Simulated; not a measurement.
# λ, α²F and ρ(T) of GeRh (Pnma), part 2 of 3

Question: is the lattice of GeRh (Pnma) stable, and if so, what are its coupling constant and resistivity?

DFT PBEsol, scalar-relativistic, plane waves, PAW; PAW set soft_1.

So far. Step 2 (Relaxing cell and atoms): The largest force is now 0.0029 eV/Å and the largest stress component 0.0098 GPa. Step 3 (Tight relaxation): The largest force is now 1.1e-4 eV/Å and the largest stress component 0.0082 GPa, small enough for phonons. The relaxed cell has a, b, c = 5.631, 3.327, 6.362 Å (conventional setting).

### 4. Coupling and resistivity: q 2×2×1, k 4×6×3, scattering 8×8×8

A first run on coarse meshes.

Contents of input.yaml:

```yaml
crystal:
  lattice:
    - [5.6305783911, 0.0, 0.0]
    - [0.0, 3.3265878576, 0.0]
    - [0.0, 0.0, 6.3624894811]
  atoms:
    - { symbol: Ge, position: [0.8080295891, 0.75, 0.5675446783] }
    - { symbol: Ge, position: [0.1919704109, 0.25, 0.4324553217] }
    - { symbol: Ge, position: [0.6919704109, 0.25, 0.0675446783] }
    - { symbol: Ge, position: [0.3080295891, 0.75, 0.9324553217] }
    - { symbol: Rh, position: [0.9939187114, 0.75, 0.2021635344] }
    - { symbol: Rh, position: [0.0060812886, 0.25, 0.7978364656] }
    - { symbol: Rh, position: [0.5060812886, 0.25, 0.7021635344] }
    - { symbol: Rh, position: [0.4939187114, 0.75, 0.2978364656] }
kpoints:
  mp_grid: { grid: [4, 6, 3] }
hamiltonian:
  xc: pbesol
  pseudopotentials: { kind: paw, paw: { folder: soft_1 }, xc_functional: pbe }
scf:
  occupations: { method: methfessel_paxton, width: 0.2 }
output:
  eigenvalues: true
phonons:
  method: dfpt
  qmesh: [2, 2, 1]
  temperatures: { t_max: 1000, t_step: 50 }
  qpath:
    path:
      - [[0.0, 0.0, 0.0], [0.5, 0.0, 0.0], [0.5, 0.5, 0.0], [0.0, 0.5, 0.0], [0.0, 0.0, 0.0], [0.0, 0.0, 0.5], [0.5, 0.0, 0.5], [0.5, 0.5, 0.5], [0.0, 0.5, 0.5], [0.0, 0.0, 0.5]]
      - [[0.5, 0.0, 0.0], [0.5, 0.0, 0.5]]
      - [[0.0, 0.5, 0.0], [0.0, 0.5, 0.5]]
      - [[0.5, 0.5, 0.0], [0.5, 0.5, 0.5]]
    npoints: 10
  electrical_resistivity:
    mesh: [8, 8, 8]
    temperatures: [20.0, 50.0, 80.0, 100.0, 150.0, 200.0, 273.0, 300.0, 400.0, 500.0, 600.0, 800.0]
  superconductivity: { mesh: [8, 8, 8], eliashberg_equations: false }
  electron_occupations: "off"
```

Run with:

```sh
$ dft run input.yaml --threads 8 --pin off --max-ram 20480MiB --backend cpu --events-out ev --progress --plain --runs-dir out
```

Numbers of over 12 decimals in the logs are rounded to 6 here.

Output:

```text
[...]
Crystal: 8 atoms, lattice volume = 119.173 Å³
Basis set: ecut = 420 eV, 2333 PW (Γ), exchange–correlation on 80×48×96 points (8 copies of the dense FFT grid, shifted against one another)
Bands: 75, of which v1, the nominal top of the filled ones, is band 62 counted from 1 (61 counted from 0)
Symmetry: 8 space group operations
k-points: 24 of 72
[...]
SCF iter   1: F=—  HF=-42377.663599 eV  |F-HF|=—  |Δ(HF+E_count)|=         —  Δρ=1.18e-1  dr2=1.98e1  ethr=3.10e-3  ⟨swp⟩=5.1  Hψ=5805  notcnv=0
[...]
SCF iter  12: F=-42373.858922 eV  HF=-42373.858922 eV  |F-HF|=0.00e0  |Δ(HF+E_count)|=  7.28e-12  S|Δr|=    0.00e0  Δρ=6.46e-8  dr2=5.69e-12  ethr=1.00e-12  ⟨swp⟩=10.7  Hψ=8755  notcnv=0
SCF 1 converged in 12 iterations: F = -42373.858922 eV  dr2 = 5.69e-12
[...]
phonons: the bands overlap, so this run is a metal and interpolates without the dipole-dipole term. If the crystal is really an insulator or semiconductor, its LO-TO splitting is missing
NSCF: frozen V_eff on 24 k-points
[...]
DFPT response loops at q = (0, 0, 0) (fractional): preconditioner auto → Kerker (q_TF=auto, 2.746 Å⁻¹) (partly filled bands, converged f_vac=0.000); β = 1.00, the filter's whole step (`scf.mixing.beta` (0.50) is not read by the response loops under this deck's `scf.mixing.preconditioner`; to damp them name `kerker` or `kerker_dos`, under which they read `scf.mixing.beta`, and type it under 1.00, their step now; both keys bind the ground state too); Broyden in place of MSR1
[...]
SCF iter   1: F=—  HF=-42377.663599 eV  |F-HF|=—  |Δ(HF+E_count)|=         —  Δρ=1.18e-1  dr2=1.98e1  ethr=3.10e-3  ⟨swp⟩=5.1  Hψ=5805  notcnv=0
[...]
SCF iter  12: F=-42373.858922 eV  HF=-42373.858922 eV  |F-HF|=0.00e0  |Δ(HF+E_count)|=  7.28e-12  S|Δr|=    0.00e0  Δρ=6.47e-8  dr2=5.72e-12  ethr=1.00e-12  ⟨swp⟩=3.0  Hψ=4008  notcnv=0
SCF 2 converged in 12 iterations: F = -42373.858922 eV  dr2 = 5.72e-12
[...]
SCF converged after 12 iterations
Stability not checked: this state was not tested for a lower state beside it, because cold or Methfessel-Paxton smearing, or corrected tetrahedra, fill the levels in a way that the test cannot read (fill_not_monotonic; see scf.lower_state_search)
Free energy (F): -42373.858922 eV
[...]
Internal energy: -42373.850319 eV  (E = F + TS)
E sigma→0 (E₀):  -42373.856771 eV
Entropy (-TS):   -0.008603 eV (-1.075 meV/atom)
Fermi energy:    16.905463 eV
Step filling:    the computed levels leave a gap of 0.0013 eV = 0.0 smearing widths at the electron count; against every level under it full and every level over it empty, smearing changes F+E_penalty+E_count by +0.128 meV and its σ→0 estimate by +2.279 meV
[...]
--- Band table (eV; the first three rows and the last of 24) ---
  k-point 0: bands = [... 58 lower, 15.7512, 15.9270, 16.0218, 16.7005, 17.5403, 18.1472, 19.3784, 19.6235, ... 9 higher]
  k-point 1: bands = [... 58 lower, 15.8702, 15.9699, 16.0358, 16.1602, 17.8378, 18.9564, 19.2882, 20.0661, ... 9 higher]
  k-point 2: bands = [... 58 lower, 15.8302, 15.8933, 16.8753, 16.9591, 17.0339, 17.6238, 19.6483, 19.8411, ... 9 higher]
  k-point 23: bands = [... 58 lower, 15.9696, 15.9696, 16.7027, 16.7027, 16.7027, 16.7027, 20.0189, 20.0189, ... 9 higher]
--- Phonons (Γ-DFPT): 6 representative perturbations + reference (Σ response iterations 31) ---
  ASR residual: 1.602e-5 → 0.000e0 eV/Å²; symmetrization residual: 2.597e-7 eV/Å²
  ASR residual per site (eV/Å²): 6.66e-6 6.66e-6 6.66e-6 6.66e-6 1.60e-5 1.60e-5 1.60e-5 1.60e-5
  Γ frequencies (cm⁻¹): 0.00 0.00 0.00 87.85 125.08 125.10 137.32 138.55 147.96 149.86 157.06 178.70 186.21 189.79 191.94 200.22 204.11 214.88 232.37 233.52 239.39 247.09 259.07 259.10
--- Phonons (arbitrary-q DFPT): 4 irreducible q on the 2×2×1 mesh ---
  q = [0.0000, 0.0000, 0.0000] (star 1, of the zone-centre solve; hermiticity 3.69e-8, symmetrization 1.13e-13): -0.00 0.00 0.00 87.85 125.08 125.10 137.32 138.55 147.96 149.86 157.06 178.70 186.21 189.79 191.94 200.22 204.11 214.88 232.37 233.52 239.39 247.09 259.07 259.10
  q = [0.0000, -0.5000, 0.0000] (star 1, 6 solved perturbations on 28 of 72 k-point pairs; hermiticity 7.99e-8, symmetrization 1.76e-10): 68.56 68.56 90.00 90.00 122.25 122.25 124.89 124.89 147.82 147.82 158.13 158.13 185.16 185.16 203.49 203.49 235.27 235.27 243.23 243.23 247.48 247.48 266.33 266.33
[...]
sum rule: each row above includes the acoustic sum rule's correction from the zone centre's row sums; it moved no ω² by more than (0.21 cm⁻¹)²
  mesh force constants: q→R imaginary residual 0.00e0; ASR residual 1.602e-5 → 0.000e0 eV/Å²; symmetrization residual 4.441e-16 eV/Å²
  interpolated dispersion: 124 rows × 24 modes
  density of states and harmonic sums: on the 12×20×10 q-mesh, interpolated from the force constants of a 2×2×1 supercell (no non-analytic term)
  largest difference from the sums on the solved wave vectors: F 1.61e-1 eV, S 2.25e-4 and C_V 6.45e-5 eV/K
  zero-point energy: 0.256421 eV/cell   skipped modes (ω ≤ 0): 3   left out of the sums: 5.21e-5 of the cell's modes: C_V's classical limit lies that fraction below 3 k_B per atom; for a crystal, a wire or a layer, F and S can be off by more, and a phonons.interpolated_qmesh denser along its periods is the remedy for the sampling
--- Electrical resistivity: potentials and phonons of a 2×2×1 supercell ---
  scattering by harmonic phonons alone, with no dipole-dipole term; scattering by other electrons, impurities, surfaces and spin disorder is left out, and so is spin–orbit coupling
  the resistivity is that of a variational response, whose dependence on the energy is improved iteratively
  at the Fermi level of each mesh (of a tensor a third of its trace):
           mesh   spin    states/(eV spin)  plasma energy (eV)         λ      λ_tr    ħω_log (meV)
          8×8×8                     1.7644              3.7688    0.5704    0.6240          10.817
          4×4×4                     1.8323              3.3630    0.7193    0.7739           9.923
  resistivity on the deck's mesh, µΩ·cm:
     T (K)       trace/3  mesh converged            xx            yy            zz    lowest order   relaxation time
     20.00     5.7503e-1              no      1.0520e0     1.2607e-1     5.4702e-1        1.0593e0         5.5770e-1
     50.00      5.7188e0              no      1.0115e1      1.6898e0      5.3517e0        7.6280e0          5.5381e0
     80.00      1.2986e1              no      2.2852e1      4.1143e0      1.1992e1        1.5911e1          1.2628e1
    100.00      1.8170e1              no      3.1958e1      5.8480e0      1.6703e1        2.1660e1          1.7697e1
    150.00      3.1116e1              no      5.4704e1      1.0172e1      2.8473e1        3.6000e1          3.0367e1
    200.00      4.3778e1              no      7.6913e1      1.4401e1      4.0020e1        5.0135e1          4.2759e1
    273.00      6.2011e1              no      1.0887e2      2.0477e1      5.6689e1        7.0618e1          6.0598e1
    300.00      6.8740e1              no      1.2066e2      2.2709e1      6.2847e1        7.8198e1          6.7181e1
    400.00      9.3775e1              no      1.6459e2      3.0932e1      8.5798e1        1.0648e2          9.1674e1
    500.00      1.1908e2              no      2.0903e2      3.9106e1      1.0909e2        1.3522e2          1.1644e2
    600.00      1.4465e2              no      2.5391e2      4.7236e1      1.3281e2        1.6448e2          1.4149e2
    800.00      1.9641e2              no      3.4447e2      6.3394e1      1.8137e2        2.2449e2          1.9222e2
  mean free path at 20 K (of a tensor a third of its trace): 1002 nm by what each carries, 477 by the Fermi surface alone
  Hall coefficient in a weak field at 20 K (a third of the trace): 6.436e-10 m³/C (how far it moves between the two finest meshes is not known); by each state's relaxation time: 6.358e-10 m³/C; by a constant relaxation time: 1.374e-10 m³/C
[...]
the resistivity times a path that all electrons share, by the Fermi surface of the deck's mesh alone (a third of the trace): 2.107e-15 Ω·m²
  not converged in the mesh (λ; λ_tr; the resistivity at 20 K by 186.44 %; the resistivity at 50 K by 151.80 %; the resistivity at 80 K by 134.78 %; the resistivity at 100 K by 128.51 %; the resistivity at 150 K by 120.03 %; the resistivity at 200 K by 114.85 %; the resistivity at 273 K by 108.43 %; the resistivity at 300 K by 106.13 %; the resistivity at 400 K by 97.97 %; the resistivity at 500 K by 90.47 %; the res [...]
  vibrations of 4 cells: unjudged by the run; compare a larger repeat
  the changes of the potential over all sites missed a rigid shift's by 0.00 % (the site terms' by 0.03 %)
  between the force constants' wavevectors the phonons are obtained by Fourier interpolation alone: phonons.electron_occupations is off
--- Superconductivity: potentials and phonons of a 2×2×1 supercell ---
  pairing by harmonic phonons, in the closed forms alone; spin fluctuations are left out, and so is spin–orbit coupling
           mesh         λ    ħω_log (meV)  μ* declared at (meV)
          8×8×8    0.5704          10.817               15.122
          4×4×4    0.7193           9.923               14.064
  λ by the species' shares of the modes' patterns: Ge 0.2171, Rh 0.3534
  transition temperature on the deck's mesh (K), isotropic and anisotropic, restricted to the Fermi surface (FSR) and over the full bandwidth (FBW), and the last with the density of states resolved in a narrower window:
        μ*   McMillan   Allen–Dynes      iso. FSR      iso. FBW    aniso. FSR    aniso. FBW  narrow window
      0.08      3.053         3.155             -             -             -             -              -
      0.10      2.450         2.524             -             -             -             -              -
      0.12      1.910         1.962             -             -             -             -              -
      0.13      1.665         1.708             -             -             -             -              -
      0.14      1.437         1.473             -             -             -             -              -
      0.16      1.035         1.059             -             -             -             -              -
      0.20      0.450         0.459             -             -             -             -              -
  not judged without the Eliashberg equations: between neighbouring meshes, the two finest first, λ moves by 26.09 %
  vibrations of 4 cells: unjudged by the run; compare a larger repeat
[...]
```

The job ended after 5.2 min (8 threads of Arm Neoverse V1, shared host; peak memory 2.1 GiB; 37 min of CPU time).

In the SCF lines HF is the Harris–Foulkes energy and dr2 the Hartree energy of the density residual, in eV; the loop may stop once dr2 is under the threshold and the program's other checks hold. Hψ counts applications of the Hamiltonian.

Numbers from this step:

| Quantity | Value |
| --- | --- |
| zero point energy | 0.2564 eV/cell |
| share of imaginary modes in the plain interpolation between solved wavevectors | 0 |
| highest frequency, solved or plainly interpolated | 266.5 cm⁻¹ |
| Debye temperature (second moment) | 339 K |
| resistivity at 300 K | 68.74 μΩ cm, mean of the axes |
| coupling constant λ | 0.5704 |
| density of states at the Fermi level | 1.764 states/eV a spin and cell |
| log mean phonon energy ħω_log | 10.82 meV |
| transport coupling constant λ_tr | 0.6287, 0.5869, 0.6563 (xx, yy, zz) |
| Drude plasma energy | 2.317, 5.072, 3.394 eV (xx, yy, zz) |
| resistivity times mean free path | 35.32, 9.576, 18.31 × 10⁻¹⁶ Ω m² (xx, yy, zz) |
| second-moment phonon energy ħω₂ | 15.12 meV |

Some points of the scattering mesh along the symmetry lines, up to three branches each (those of largest λ), at most 39 rows; the frequencies are those of the scattering step, which can differ from the solved and plainly interpolated ones; single rows converge slowly. Mode couplings:

| q1 | q2 | q3 | branch | ħω (meV) | λ_q | half width (meV) |
| --- | --- | --- | --- | --- | --- | --- |
| 0.25 | 0.5 | 0 | 1 | 7.23 | 0.219 | 0.0633 |
| 0.25 | 0.5 | 0 | 2 | 7.23 | 0.219 | 0.0633 |
| 0.25 | 0.5 | 0 | 3 | 9.02 | 0.049 | 0.0221 |
| 0 | 0 | 0.5 | 3 | 9.39 | 0.0218 | 0.0106 |
| 0 | 0 | 0.5 | 4 | 9.39 | 0.0218 | 0.0106 |
| 0 | 0 | 0.5 | 19 | 29.23 | 0.0217 | 0.103 |
| 0.125 | 0.5 | 0.5 | 1 | 3.86 | 0.378 | 0.0312 |
| 0.125 | 0.5 | 0.5 | 2 | 3.86 | 0.378 | 0.0312 |
| 0.125 | 0.5 | 0.5 | 3 | 9.88 | 0.113 | 0.0613 |
| 0.5 | 0 | 0.5 | 11 | 22 | 0.0299 | 0.0803 |
| 0.5 | 0 | 0.5 | 12 | 22 | 0.0299 | 0.0803 |
| 0.5 | 0 | 0.5 | 23 | 31.35 | 0.0181 | 0.0986 |
| 0.5 | 0.5 | 0.5 | 1 | 6.9 | 0.195 | 0.0515 |
| 0.5 | 0.5 | 0.5 | 2 | 6.9 | 0.195 | 0.0515 |
| 0.5 | 0.5 | 0.5 | 3 | 6.9 | 0.195 | 0.0515 |

By its own test the run is not converged in the mesh. λ = 0.570 and 68.7 μΩ cm at 300 K. The run's own test puts 106 % between its two finest meshes on the component of the resistivity at 300 K that moves most, so it is not converged. By the run's own test λ moves by 26 % between its two finest scattering meshes.

### 5. Electron–phonon run: q 2×2×1, k 4×6×4, scattering 8×12×8

The next rung changes the k mesh of the density and its response; the scattering mesh, which samples the Fermi surface.

input.yaml: that of step 4 with these lines changed.

```diff
@@ -15,3 +15,3 @@
 kpoints:
-  mp_grid: { grid: [4, 6, 3] }
+  mp_grid: { grid: [4, 6, 4] }
 hamiltonian:
@@ -35,5 +35,4 @@
   electrical_resistivity:
-    mesh: [8, 8, 8]
+    mesh: [8, 12, 8]
     temperatures: [20.0, 50.0, 80.0, 100.0, 150.0, 200.0, 273.0, 300.0, 400.0, 500.0, 600.0, 800.0]
-  superconductivity: { mesh: [8, 8, 8], eliashberg_equations: false }
-  electron_occupations: "off"
+  superconductivity: { mesh: [8, 12, 8] }
```

Output:

```text
[...]
Crystal: 8 atoms, lattice volume = 119.173 Å³
Basis set: ecut = 420 eV, 2333 PW (Γ), exchange–correlation on 80×48×96 points (8 copies of the dense FFT grid, shifted against one another)
Bands: 75, of which v1, the nominal top of the filled ones, is band 62 counted from 1 (61 counted from 0)
Symmetry: 8 space group operations
k-points: 36 of 96
[...]
gaps at the Fermi level over the full bandwidth under μ* = 0.1, 0.798 K: 0.161 to 0.949 meV
[...]
not converged in the mesh (λ, the transition temperature): between neighbouring meshes, the two finest first, λ moves by 11.93 % and the anisotropic transition temperature over the full bandwidth at μ* = 0.13 by 25.38 %; converged means that the two finest part by at most 2.00 % and 5.00 %
  vibrations of 4 cells: unjudged by the run; compare a larger repeat
[...]
[key lines of the parts left out:]
SCF converged after 12 iterations
Free energy (F): -42373.859363 eV
Fermi energy:    16.913653 eV
```

Elapsed: 7 min, on 8 threads; peak memory 2.6 GiB.

Numbers from this step:

- zero point energy: 0.2575 eV/cell
- highest frequency, solved or plainly interpolated: 266.6 cm⁻¹
- Debye temperature (second moment): 340 K
- resistivity at 300 K: 66.06 μΩ cm, mean of the axes
- coupling constant λ: 0.5953
- density of states at the Fermi level: 1.904 states/eV a spin and cell
- log mean phonon energy ħω_log: 11.39 meV
- transport coupling constant λ_tr: 0.6368, 0.5957, 0.678 (xx, yy, zz)
- Drude plasma energy: 2.419, 5.746, 3.424 eV (xx, yy, zz)
- resistivity times mean free path: 32.38, 7.559, 18.52 × 10⁻¹⁶ Ω m² (xx, yy, zz)
- second-moment phonon energy ħω₂: 15.55 meV

By its own test the run is not converged in the mesh. λ = 0.595 and 66.1 μΩ cm at 300 K, against 0.570 and 68.7 in the run with q 2×2×1, k 4×6×3, scattering 8×8×8 (+4.4 % and -3.9 %). The run's own test puts 29 % between its two finest meshes on the component of the resistivity at 300 K that moves most, more than that change. By the run's own test λ moves by 12 % between its two finest scattering meshes.

### 6. Electron–phonon run: scattering mesh 12×16×8

The next rung changes the scattering mesh, which samples the Fermi surface.

input.yaml: that of step 5 with these lines changed.

```diff
@@ -35,4 +35,4 @@
   electrical_resistivity:
-    mesh: [8, 12, 8]
+    mesh: [12, 16, 8]
     temperatures: [20.0, 50.0, 80.0, 100.0, 150.0, 200.0, 273.0, 300.0, 400.0, 500.0, 600.0, 800.0]
-  superconductivity: { mesh: [8, 12, 8] }
+  superconductivity: { mesh: [12, 16, 8] }
```

Output:

```text
[...]
Crystal: 8 atoms, lattice volume = 119.173 Å³
Basis set: ecut = 420 eV, 2333 PW (Γ), exchange–correlation on 80×48×96 points (8 copies of the dense FFT grid, shifted against one another)
Bands: 75, of which v1, the nominal top of the filled ones, is band 62 counted from 1 (61 counted from 0)
Symmetry: 8 space group operations
k-points: 36 of 96
[...]
0.13      2.451         2.524         2.132         2.137         2.709         2.797          2.786
      0.14      2.169         2.231         1.863         1.866         2.434         2.515          2.505
      0.16      1.657         1.700         1.391         1.391         1.943         2.012          2.003
      0.20      0.849         0.869         0.698         0.694         1.182         1.226          1.221
[...]
vibrations of 4 cells: unjudged by the run; compare a larger repeat
[...]
[key lines of the parts left out:]
SCF converged after 12 iterations
Free energy (F): -42373.859363 eV
Fermi energy:    16.913653 eV
```

It took 8.9 min on 8 threads; peak memory 5 GiB; 66 min of CPU time.

This step gave:

```
resistivity at 300 K                 : 66.94 μΩ cm, mean of the axes
coupling constant λ                  : 0.6257
density of states at the Fermi level : 1.982 states/eV a spin and cell
log mean phonon energy ħω_log        : 11.3 meV
transport coupling constant λ_tr     : 0.6351, 0.5992, 0.7026 (xx, yy, zz)
Drude plasma energy                  : 2.504, 5.791, 3.305 eV (xx, yy, zz)
resistivity times mean free path     : 30.6, 7.171, 19.82 × 10⁻¹⁶ Ω m² (xx, yy, zz)
second-moment phonon energy ħω₂      : 15.50 meV
```

Solved on the 2×2×1 mesh alone; all other wavevectors are interpolated, and an axis with one point has no dispersion of its own. The phonon branches at the labelled points (cm⁻¹):

| point | branch 1 | branch 2 | branch 3 | branch 4 | branch 21 | branch 22 | branch 23 | branch 24 |
| --- | --- | --- | --- | --- | --- | --- | --- | --- |
| Γ | 0 | 0 | 0 | 89 | 239 | 249 | 260 | 261 |
| X | 85 | 85 | 92 | 92 | 245 | 245 | 252 | 252 |
| S | 54 | 54 | 54 | 54 | 249 | 249 | 249 | 249 |
| Y | 72 | 72 | 91 | 91 | 248 | 248 | 266 | 266 |
| Γ | 0 | 0 | 0 | 89 | 239 | 249 | 260 | 261 |
| Z | 59 | 59 | 76 | 76 | 244 | 244 | 264 | 264 |
| U | 100 | 100 | 103 | 103 | 246 | 246 | 254 | 254 |
| R | 57 | 57 | 57 | 57 | 248 | 248 | 248 | 248 |
| T | 35 | 35 | 83 | 83 | 250 | 250 | 265 | 265 |
| Z | 59 | 59 | 76 | 76 | 244 | 244 | 264 | 264 |
| jump to X | 85 | 85 | 92 | 92 | 245 | 245 | 252 | 252 |
| U | 100 | 100 | 103 | 103 | 246 | 246 | 254 | 254 |
| jump to Y | 72 | 72 | 91 | 91 | 248 | 248 | 266 | 266 |
| T | 35 | 35 | 83 | 83 | 250 | 250 | 265 | 265 |
| jump to S | 54 | 54 | 54 | 54 | 249 | 249 | 249 | 249 |
| R | 57 | 57 | 57 | 57 | 248 | 248 | 248 | 248 |

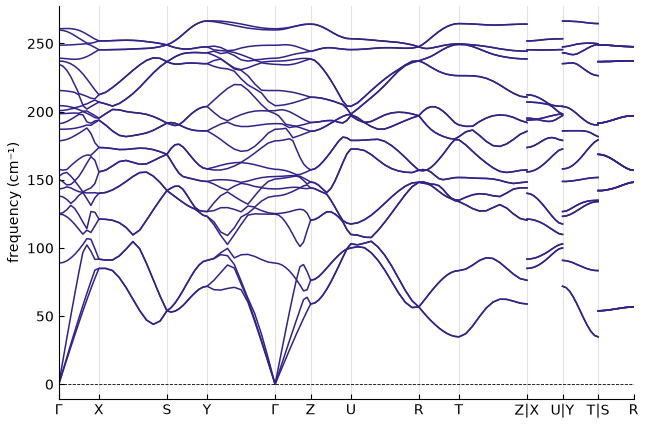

Phonon branches along the path.

By its own test the run is not converged in the mesh. λ = 0.626 and 66.9 μΩ cm at 300 K, against 0.595 and 66.1 in the run with q 2×2×1, k 4×6×4, scattering 8×12×8 (+5.1 % and +1.3 %). The run's own test puts 10 % between its two finest meshes on the component of the resistivity at 300 K that moves most, more than that change. By the run's own test λ moves by 11 % between its two finest scattering meshes.

(Continued in part 3 of 3.)

[Logs are printed without paths, hosts, clocks, repeated set-up lines and the standing remarks that a program may print on its own settings, such as how far it seeks lower states.]

[Hosts, paths, dates, database ids (printed as entryN), source tags and the programs' standing remarks are cut or masked in the printed files.]
